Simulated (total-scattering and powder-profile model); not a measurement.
# Reading crystallite size from peak widths: Na₆FeSe₄

Na₆FeSe₄ (space group P6₃mc, No. 186), with a = 9.358 Å and c = 7.239 Å (computed by DFT). The lines were simulated for Cu Kα₁ and Kα₂ radiation with everything equal but the crystallites: large ones, ones of 50 nm and 5 nm, and ones with a microstrain of 0.1 %. The left panel shows the shape that the simulation gives one line, without its neighbours; the right one shows the widths of all lines. All widths are those of the Kα₁ line alone; the Kα₂ line beside it widens the peak that is measured.

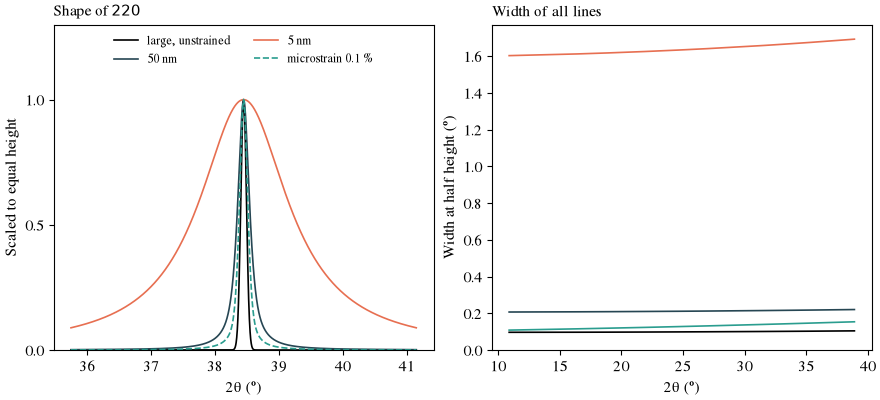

(220) at 38.4° is 0.104° wide for large, unstrained crystallites, which is the instrument's share, and 1.690° for crystallites of 5 nm. Scherrer's formula D = 0.9λ/(β cos θ), with the difference of 1.586° as β, gives 5.3 nm, close to the 5 nm put in. Microstrain, a spread of the lattice constants, broadens lines by 4ε tan θ and so acts most at high angles (0.108° to 0.154° wide over this range at 0.1 %), while the size broadens them by 1/cos θ, nearly evenly at low angles. That difference tells the two apart. Whether Na₆FeSe₄ takes this structure at room conditions isn't tested here.
